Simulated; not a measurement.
# GeSb2Te4 (R3m): converging the G0W0 gap, part 2 of 2

How do accuracy and time trade against each other in G0W0 on GeSb2Te4 (R3m)?

G0W0 on PBE, plane waves, PAW; PAW set soft_1. Known limits of the many-body steps: not at the basis limit; mesh may overstate the screening; no spin-orbit coupling.

So far. Step 2 (168 empty bands, screening to 48 eV): The gap on the mesh goes from 0.38 eV to 0.40 eV, a correction of +0.01 eV. Between the two edge states, bare exchange in place of the xc potential would open the gap by 1.99 eV, and correlation takes back 1.98 eV.

### 3. 477 empty bands, screening to 96 eV

Another rung: the empty bands reach about as high as the screening cutoff, so the two stay in balance.

File input.yaml:

```yaml
crystal:
  lattice:
    - [2.1547300807, 1.2440339921, 13.8970814052]
    - [-2.1547300807, 1.2440339921, 13.8970814052]
    - [0.0, -2.4880679842, 13.8970814052]
  atoms:
    - { symbol: Ge, position: [0.570457, 0.570457, 0.570457] }
    - { symbol: Sb, position: [0.426528, 0.426528, 0.426528] }
    - { symbol: Sb, position: [0.997988, 0.997988, 0.997988] }
    - { symbol: Te, position: [0.86977, 0.86977, 0.86977] }
    - { symbol: Te, position: [0.134165, 0.134165, 0.134165] }
    - { symbol: Te, position: [0.71137, 0.71137, 0.71137] }
    - { symbol: Te, position: [0.289721, 0.289721, 0.289721] }
kpoints:
  mp_grid: { grid: [4, 4, 4] }
hamiltonian:
  xc: pbe
  pseudopotentials: { kind: paw, paw: { folder: soft_1 } }
scf:
  occupations: { method: fixed }
gw:
  n_empty_bands: 477
  ecut_chi: 96
  qp_bands: [v2, c2]
  qp_kpoints: band_edges
  screening: { model: contour_deformation }
```

On the command line:

```console
dft run input.yaml --threads 2 --pin off --max-ram 73728MiB --backend cuda --events-out ev --progress --plain --runs-dir out --devices 1 --max-vram 13GiB
```

Numbers of over 12 decimals in the logs are rounded to 6 here.

The log of the run:

```text
GPUs: using 1 of 1 available (devices: 1).
[...]
GPU FFT provider: cuFFT
GPU libraries: cuBLAS 13.8.2, cuFFT 12.4.0, cuSOLVER 12.3.4
Crystal: 7 atoms, lattice volume = 223.512 Å³
Basis set: ecut = 420 eV, 4337 PW (Γ)
Bands: 65, of which v1, the nominal top of the filled ones, is band 54 counted from 1 (53 counted from 0)
Symmetry: 6 space group operations
[...]
k-points: 13 of 64 (time reversal used)
[...]
GPU buffer pool allocated for 884736 grid points (all kernels)
[...]
SCF iter   1: F=—  HF=-45185.349752 eV  |F-HF|=—  |Δ(HF+E_count)|=         —  Δρ=1.49e-2  dr2=1.91e0  ethr=3.10e-3  ⟨swp⟩=5.0  Hψ=2753  notcnv=0  defer=109
[...]
SCF iter  10: F=-45185.159929 eV  HF=-45185.159929 eV  |F-HF|=1.02e-7  |Δ(HF+E_count)|=   8.07e-7  Δρ=5.23e-6  dr2=6.34e-8  ethr=9.26e-11  ⟨swp⟩=14.3  Hψ=4160  notcnv=0
SCF 1 converged in 10 iterations: F = -45185.159929 eV  dr2 = 6.34e-8
[...]
NSCF: frozen V_eff on 13 k-points
[...]
G₀W₀ screening: q 1/13
[... further progress lines ...]
[...]
SCF converged after 10 iterations
Free energy (F): -45185.159929 eV
[...]
Internal energy: -45185.159929 eV  (E = F + TS)
E sigma→0 (E₀):  -45185.159929 eV
Fermi energy:    8.787930 eV
[...]
--- Band table (eV; the first three rows and the last of 13) ---
  k-point 0: bands = [... 50 lower, 7.5097, 7.5097, 7.8538, 8.7055, 9.2994, 9.2994, 9.3196, 10.1213, ... 7 higher]
  k-point 1: bands = [... 50 lower, 7.1409, 7.5153, 8.0116, 8.2396, 9.7485, 9.7993, 10.1642, 10.7113, ... 7 higher]
  k-point 2: bands = [... 50 lower, 7.0901, 7.2406, 7.4883, 7.7816, 9.5347, 9.7710, 10.0037, 10.6713, ... 7 higher]
  k-point 12: bands = [... 50 lower, 7.6283, 7.6283, 7.6347, 8.7879, 9.1943, 9.1943, 9.2575, 10.2489, ... 7 higher]
[...]
bands read: the sum over 531 bands ends inside a degenerate multiplet in 1 slot, whose members it reads at an even weight; the widest, k=0: bands 531 to 532 (counted from 1) at 1/2 each
[...]
0    53      7.8538   -14.2681     0.1416   -14.0202  0.7444     7.7475     7.7475  root
     0    54      8.7055   -13.0969    -0.4632   -13.4337  0.7417     8.5786     8.5791  root
     0    55      9.2994   -10.1583    -2.9416   -13.0530  0.7343     9.2526     9.2525  root
     0    56      9.2994   -10.1583    -2.9416   -13.0530  0.7343     9.2526     9.2525  root
     1    53      8.0116   -14.2011     0.4566   -13.5435  0.7271     7.8091     7.8106  root
     1    54      8.2396   -13.7105     0.3276   -13.1934  0.7236     8.0485     8.0501  root
     1    55      9.7485   -10.7132    -3.0146   -13.7074  0.7276     9.7279     9.7280  root
     1    56      9.7993   -10.4243    -3.0741   -13.4734  0.7292     9.7743     9.7742  root
[...]
12    53      7.6347   -14.6963     0.5273   -14.0153  0.7298     7.4796     7.4810  root
    12    54      8.7879   -12.5753    -0.8033   -13.2939  0.7463     8.7032     8.7034  root
    12    55      9.1943   -10.0003    -2.8962   -12.8477  0.7386     9.1455     9.1454  root
    12    56      9.1943   -10.0003    -2.8962   -12.8477  0.7386     9.1455     9.1454  root
```

Elapsed: 2.2 min, on 1 × NVIDIA H100 80GB HBM3 (shared by 6 runs) with 2 threads of AMD EPYC 7R13 (Zen 3), shared host; peak memory 2.4 GiB.

This step gave:

```yaml
bands_summed: 531
rpa_eps_infinity_on_this_mesh_eigenvalues: 41.35, 41.35, 42.00
plane_waves_in_the_screening_matrix: 479
q_points_in_the_mesh: 64
g0w0_gap_on_the_mesh: 0.4307 eV
k_of_the_valence_top: -0.5, -0.5, -0.5
k_of_the_conduction_bottom: 0, -0.5, -0.5
starting_gap_on_the_mesh: 0.3831 eV
z_at_the_valence_top: 0.7463
z_at_the_conduction_bottom: 0.7540
least_direct_g0w0_gap_on_the_computed_points: 0.4420 eV
```

Against the run with 4×4×4 mesh, 168 empty bands, screening to 48 eV, PAW set soft_1 files, the gap moves by +0.04 eV.

### 4. 1027 empty bands, screening to 160 eV

input.yaml, as its differences from that of step 3:

```diff
@@ -21,4 +21,4 @@
 gw:
-  n_empty_bands: 477
-  ecut_chi: 96
+  n_empty_bands: 1027
+  ecut_chi: 160.0
   qp_bands: [v2, c2]
```

The log of the run:

```text
GPUs: using 1 of 1 available (devices: 1).
[...]
GPU FFT provider: cuFFT
GPU libraries: cuBLAS 13.8.2, cuFFT 12.4.0, cuSOLVER 12.3.4
Crystal: 7 atoms, lattice volume = 223.512 Å³
Basis set: ecut = 420 eV, 4337 PW (Γ)
Bands: 65, of which v1, the nominal top of the filled ones, is band 54 counted from 1 (53 counted from 0)
Symmetry: 6 space group operations
[...]
k-points: 13 of 64 (time reversal used)
[...]
2    53      7.4883   -14.2113     0.7752   -13.0652  0.7135     7.1084     7.1173  root ?
[...]
12    53      7.6347   -14.6963     0.3512   -14.0153  0.7286     7.2975     7.3049  root
    12    54      8.7879   -12.5753    -0.9717   -13.2939  0.7457     8.5326     8.5348  root
    12    55      9.1943   -10.0003    -3.0420   -12.8477  0.7381     9.0007     8.9997  root
    12    56      9.1943   -10.0003    -3.0420   -12.8477  0.7381     9.0007     8.9997  root
[key lines of the parts left out:]
SCF converged after 10 iterations
Free energy (F): -45185.159929 eV
Fermi energy:    8.787930 eV
```

Wall time 5.9 min (1 × NVIDIA H100 80GB HBM3 (shared by 6 runs) with 2 threads); peak memory 4.7 GiB.

Numbers from this step:

* bands summed: 1081
* RPA ε∞ on this mesh (eigenvalues): 41.34, 41.34, 41.99
* plane waves in the screening matrix: 1043
* G0W0 gap on the mesh: 0.4491 eV
* k of the valence top: -0.5, -0.5, -0.5
* k of the conduction bottom: 0, -0.5, -0.5
* starting gap on the mesh: 0.3831 eV
* least direct G0W0 gap on the computed points: 0.4648 eV

Against the run with 4×4×4 mesh, 477 empty bands, screening to 96 eV, PAW set soft_1 files, the gap moves by +0.018 eV.

### 5. Convergence and cost

Times are wall times on 1 × NVIDIA H100 80GB HBM3 (shared by 6 runs) with 2 threads of AMD EPYC 7R13 (Zen 3), shared host, good to a factor of about two.

| mesh | files | frequency | bands summed | cutoff (eV) | start (eV) | G0W0 (eV) | time | host memory (GiB) |
| --- | --- | --- | --- | --- | --- | --- | --- | --- |
| 4×4×4 | PAW set soft_1 | contour deformation | 222 | 48 | 0.383 | 0.395 | 75 s | 1.6 |
| 4×4×4 | PAW set soft_1 | contour deformation | 531 | 96 | 0.383 | 0.431 | 2.2 min | 2.4 |
| 4×4×4 | PAW set soft_1 | contour deformation | 1081 | 160 | 0.383 | 0.449 | 5.9 min | 4.7 |

How the two edges are built up, in eV (the quasiparticle level is the starting level plus Σx plus Σc less Vxc):

| run | edge | start | Σx | Σc | Vxc | Z | QP |
| --- | --- | --- | --- | --- | --- | --- | --- |
| 222 bands | valence top | 8.79 | -12.58 | -0.43 | -13.29 | 0.75 | 9.08 |
| 222 bands | conduction bottom | 9.17 | -9.86 | -2.41 | -12.57 | 0.76 | 9.47 |
| 531 bands | valence top | 8.79 | -12.58 | -0.80 | -13.29 | 0.75 | 8.70 |
| 531 bands | conduction bottom | 9.17 | -9.86 | -2.75 | -12.57 | 0.75 | 9.13 |
| 1081 bands | valence top | 8.79 | -12.58 | -0.97 | -13.29 | 0.75 | 8.53 |
| 1081 bands | conduction bottom | 9.17 | -9.86 | -2.90 | -12.57 | 0.75 | 8.98 |

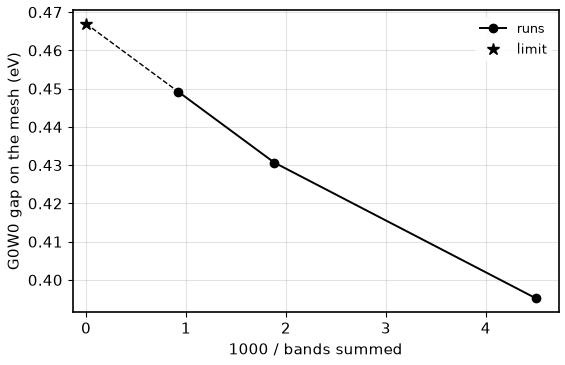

The gap against one over the number of bands; the dashed line carries the two highest rungs to the limit.

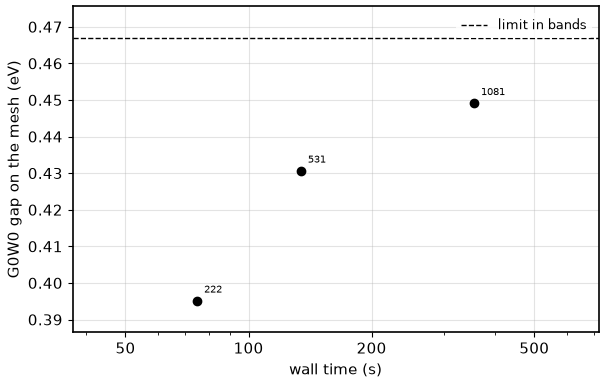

Result against wall time.

### 6. Outcome

| Property | Result |
| --- | --- |
| 222 bands, 48 eV | 0.395 eV |
| 531 bands, 96 eV | 0.431 eV |
| 1081 bands, 160 eV | 0.449 eV |
| estimated limit in bands and cutoff | 0.47 eV |
| mesh and start | 4×4×4, PBE |

What this shows: A line in one over the bands through the two highest rungs gives 0.47 eV, +0.02 eV from the top rung; the pair below gives 0.46 eV, in fair agreement. The rungs stand 0.07 eV (222 bands), 0.04 eV (531 bands) and 0.02 eV (1081 bands) from it. From 222 to 1081 bands the gap moves by +0.05 eV while the time grows 4.8-fold. Σc changes by −0.54 eV at the valence top and −0.49 eV at the conduction bottom, so the levels themselves move more than the gap between them. The cheapest rung within 0.1 eV of this estimate is that with 222 bands (75 s). The 4×4×4 mesh misses a band edge: over a band path and its finer mesh (run apart) the PBE gap is 0.29 eV, so the G0W0 gap over the zone may lie about 0.10 eV below its value on the mesh. The RPA ε∞ on this mesh reaches over 25; with a narrow direct gap a coarse mesh can overstate it, and the correction is then too small. The many-body steps are scalar-relativistic: spin-orbit coupling is not in them.

[Paths, hosts, dates, memory and timing lines, banners, echoed tables and standing remarks are left out of the program output.]

[Logs are printed without paths, hosts, clocks, repeated set-up lines and the standing remarks that a program may print on its own settings, such as how far it seeks lower states.]

[Runs of the session that timed out or met a known fault of the program may be left out.]

[Cells called generated may have been cut or substituted from an entry of the Crystallography Open Database or the Materials Project.]

[Hosts, paths, dates, database ids (printed as entryN), source tags and the programs' standing remarks are cut or masked in the printed files.]
